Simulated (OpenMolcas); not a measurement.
# Multiconfigurational calculation, with input and output: Mn⁴⁺

Mn⁴⁺, among 4 point charges of −1 e at 1.75 Å, tetrahedron (Td), whose field is part of the energies. Computed at this level: state-averaged SS-CASPT2, IPEA shift 0.25, imaginary shift 0.1 hartree, closed shells 3s 3p correlated, active space 3 electrons in the shell 3d, basis ANO-RCC-VDZP, DKH2 scalar Hamiltonian, spin-orbit coupling by RASSI with atomic mean-field integrals (OpenMolcas).

## Key numbers

- outcome: converged; degenerate states are split by up to 361 cm⁻¹
- energy of the lowest spin-free term: −1158.62334 hartree
- energy of the lowest spin-orbit level: −1158.62645 hartree
- CASPT2 correlation energy: −0.2286 hartree
- largest spread among components of a term: 360.8 cm⁻¹
- lowest reference weight: 0.960
- hardware: 1 thread of Arm Neoverse V1, 24 GiB of memory available, shared host
- wall time: 4.2 s
- peak memory: 0.35 GiB

## Notes

The components of ⁴T1, which symmetry makes degenerate, are split by 361 cm⁻¹ in CASPT2, and those of 4 more by over 50 cm⁻¹. This is an artefact; the levels of such states rest on averages and are uncertain by about as much. Limits: point charges lack covalency, field too small at true ligand charges.

## The input
```
&GATEWAY
Coord
1

Mn 0.0 0.0 0.0
Basis=ANO-RCC-VDZP
Group=NoSym
NoMove
AngMom=0.0 0.0 0.0
AMFI
XField
4 Angstrom 0
1.010363 1.010363 1.010363 -1.000000
1.010363 -1.010363 -1.010363 -1.000000
-1.010363 1.010363 -1.010363 -1.000000
-1.010363 -1.010363 1.010363 -1.000000
&SEWARD
&RASSCF
FileOrb=start.orb
Symmetry=1
Spin=4
nActEl=3 0 0
Inactive=9
Ras2=5
CIRoot=10 10 1
SDav=10
CIMx=300
Iter=120 100
PrWF=0.3
OrbListing=Nothing
MaxOrb=0
>>> COPY $Project.JobIph JOB001
&RASSCF
FileOrb=start.orb
Symmetry=1
Spin=2
nActEl=3 0 0
Inactive=9
Ras2=5
CIRoot=40 40 1
SDav=40
CIMx=300
Iter=120 100
PrWF=0.3
OrbListing=Nothing
MaxOrb=0
>>> COPY $Project.JobIph JOB002
&RASSI
NrOfJobIphs=2 10 40
1 2 3 4 5 6 7 8 9 10
1 2 3 4 5 6 7 8 9 10 11 12 13 14 15 16 17 18 19 20 21 22 23 24 25 26 27
28 29 30 31 32 33 34 35 36 37 38 39 40
IphNames
JOB001
JOB002
EJob
SpinOrbit
DIPRint=1.0
SOCoupling=1000.0
Subsets=2
Property=9
'ANGMOM' 1 'ANGMOM' 2 'ANGMOM' 3 'MLTPL  1' 1 'MLTPL  1' 2 'MLTPL  1' 3
'AMFI' 1 'AMFI' 2 'AMFI' 3
SOProperty=3
'ANGMOM' 1 'ANGMOM' 2 'ANGMOM' 3
>>> COPY JOB001 $Project.JobIph
&CASPT2
Multistate=10 1 2 3 4 5 6 7 8 9 10
NoMult
Frozen=5
IPEA=0.25
Imaginary=0.1
MaxIter=60
WThr=0.0 0.3 0.05
PrWF=0.5
NoMix
>>> COPY JOB002 $Project.JobIph
&CASPT2
Multistate=40 1 2 3 4 5 6 7 8 9 10 11 12 13 14 15 16 17 18 19 20 21 22
23 24 25 26 27 28 29 30 31 32 33 34 35 36 37 38 39 40
NoMult
Frozen=5
IPEA=0.25
Imaginary=0.1
MaxIter=60
WThr=0.0 0.3 0.05
PrWF=0.5
NoMix
```

The file start.orb holds starting orbitals from an earlier step. A driver script formed the levels outside the program, from RASSI's spin-orbit matrix and the CASPT2 energies (for multi-state variants, the effective Hamiltonian), averaged over the components of each term or state. The log and the time are those of the CASPT2 step.

Command:
```bash
OMP_NUM_THREADS=1 MOLCAS_MEM=1689 MOLCAS_PROJECT=a pymolcas a.inp > a.log  # once for each step of the input, in one work folder
```

## Output (extracts)
```
--- CASPT2 ---
Orbital specifications:
      -----------------------

      Symmetry species                           1
                                                 a
      Frozen orbitals                            5
      Inactive orbitals                          4
      Active orbitals                            5
      Secondary orbitals                        20
      Deleted orbitals                           0
      Number of basis functions                 34
Type of calculation                        SS-CASPT2
      Fock operator                              state-specific
      IPEA shift                                 0.25
      Real shift                                 0.00
      Imaginary shift                            0.10
      The input orbitals will be transformed to quasi-canonical
Reference energy:       -1158.3947802297
      E2 (Non-variational):      -0.2280378201
      Shift correction:          -0.0000528113
      E2 (Variational):          -0.2280906314
      Total energy:           -1158.6228708611
      Residual norm:              0.0000001861
      Reference weight:           0.96776
      Contributions to the CASPT2 correlation energy
      Active & Virtual Only:         -0.0116161500
      One Inactive Excited:          -0.0997462773
      Two Inactive Excited:          -0.1166753927
Reference energy:       -1158.3947802297
      E2 (Non-variational):      -0.2279194528
      Shift correction:          -0.0000526760
      E2 (Variational):          -0.2279721287
      Total energy:           -1158.6227523585
      Residual norm:              0.0000001817
      Reference weight:           0.96780
      Contributions to the CASPT2 correlation energy
      Active & Virtual Only:         -0.0115788533
      One Inactive Excited:          -0.0997029917
      Two Inactive Excited:          -0.1166376078
::    CASPT2 Root  1     Total energy:  -1158.62287086
::    CASPT2 Root  2     Total energy:  -1158.62275236
::    CASPT2 Root  3     Total energy:  -1158.62439616
::    CASPT2 Root  4     Total energy:  -1158.62212665
::    CASPT2 Root  5     Total energy:  -1158.62102733
::    CASPT2 Root  6     Total energy:  -1158.62142263
::    CASPT2 Root  7     Total energy:  -1158.61286015
::    CASPT2 Root  8     Total energy:  -1158.54392415
::    CASPT2 Root  9     Total energy:  -1158.54394014
::    CASPT2 Root 10     Total energy:  -1158.54375885
--- CASPT2 ---
Orbital specifications:
      -----------------------

      Symmetry species                           1
                                                 a
      Frozen orbitals                            5
      Inactive orbitals                          4
      Active orbitals                            5
      Secondary orbitals                        20
      Deleted orbitals                           0
      Number of basis functions                 34
Type of calculation                        SS-CASPT2
      Fock operator                              state-specific
      IPEA shift                                 0.25
      Real shift                                 0.00
      Imaginary shift                            0.10
      The input orbitals will be transformed to quasi-canonical
Reference energy:       -1158.3001595095
      E2 (Non-variational):      -0.2388228049
      Shift correction:          -0.0000628297
      E2 (Variational):          -0.2388856347
      Total energy:           -1158.5390451441
      Residual norm:              0.0000001481
      Reference weight:           0.96486
      Contributions to the CASPT2 correlation energy
      Active & Virtual Only:         -0.0138263669
      One Inactive Excited:          -0.1053811472
      Two Inactive Excited:          -0.1196152908
Reference energy:       -1158.3001595095
      E2 (Non-variational):      -0.2388320034
      Shift correction:          -0.0000627899
      E2 (Variational):          -0.2388947933
      Total energy:           -1158.5390543028
      Residual norm:              0.0000001468
      Reference weight:           0.96486
      Contributions to the CASPT2 correlation energy
      Active & Virtual Only:         -0.0138371655
      One Inactive Excited:          -0.1053639742
      Two Inactive Excited:          -0.1196308637
::    CASPT2 Root  1     Total energy:  -1158.53904514
::    CASPT2 Root  2     Total energy:  -1158.53905430
::    CASPT2 Root  3     Total energy:  -1158.53906377
::    CASPT2 Root  4     Total energy:  -1158.53824412
::    CASPT2 Root  5     Total energy:  -1158.53822730
::    CASPT2 Root  6     Total energy:  -1158.53749220
::    CASPT2 Root  7     Total energy:  -1158.53748365
::    CASPT2 Root  8     Total energy:  -1158.53756349
::    CASPT2 Root  9     Total energy:  -1158.53683856
::    CASPT2 Root 10     Total energy:  -1158.51162351
::    CASPT2 Root 11     Total energy:  -1158.51147433
::    CASPT2 Root 12     Total energy:  -1158.51171090
::    CASPT2 Root 13     Total energy:  -1158.50414196
::    CASPT2 Root 14     Total energy:  -1158.50427425
::    CASPT2 Root 15     Total energy:  -1158.50419640
::    CASPT2 Root 16     Total energy:  -1158.50365613
::    CASPT2 Root 17     Total energy:  -1158.50395657
::    CASPT2 Root 18     Total energy:  -1158.50383278
::    CASPT2 Root 19     Total energy:  -1158.50377139
::    CASPT2 Root 20     Total energy:  -1158.50382595
::    CASPT2 Root 21     Total energy:  -1158.50185663
::    CASPT2 Root 22     Total energy:  -1158.50184434
::    CASPT2 Root 23     Total energy:  -1158.50187007
::    CASPT2 Root 24     Total energy:  -1158.50741545
::    CASPT2 Root 25     Total energy:  -1158.50724338
::    CASPT2 Root 26     Total energy:  -1158.50587250
::    CASPT2 Root 27     Total energy:  -1158.50588500
::    CASPT2 Root 28     Total energy:  -1158.50587577
::    CASPT2 Root 29     Total energy:  -1158.42978876
::    CASPT2 Root 30     Total energy:  -1158.42977969
```

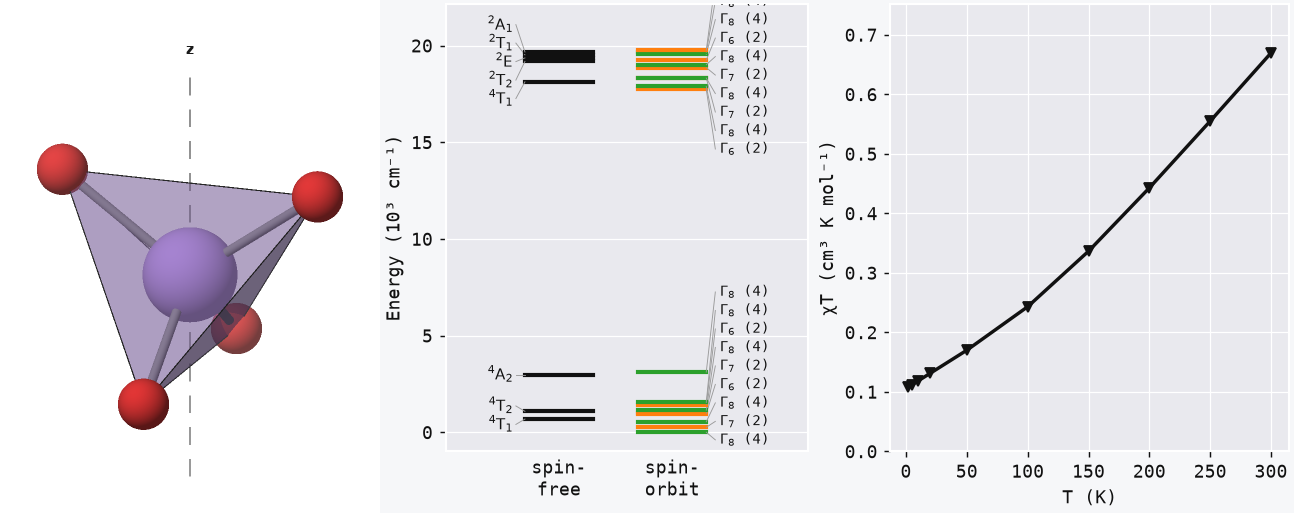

Mn⁴⁺ (3d³) among 4 point charges of −1 e at 1.75 Å, arranged as: tetrahedron (Td), with its levels and susceptibility. Labels give the representation in O, Td, D4 or D3 as the site allows (double group for half-integer spin) where it could be assigned and, in brackets, the degeneracy; spin-free states, where drawn, share the zero of the spin-orbit levels. Powder susceptibility by Van Vleck's formula. The ground level is Γ₈, 4-fold degenerate, 100 % from states of spin multiplicity 4. The next level lies at 256 cm⁻¹ (Γ₇). The lowest spin-free state is ⁴T₁, from the free-ion F term; of the same spin there follow at 398 cm⁻¹ (⁴T₂), 2,300 cm⁻¹ (⁴A₂) and 17,400 cm⁻¹ (⁴T₁) above it. χT is 0.108 cm³ K mol⁻¹ at 2 K and 0.670 at 300 K, an effective moment of 2.31 μB.
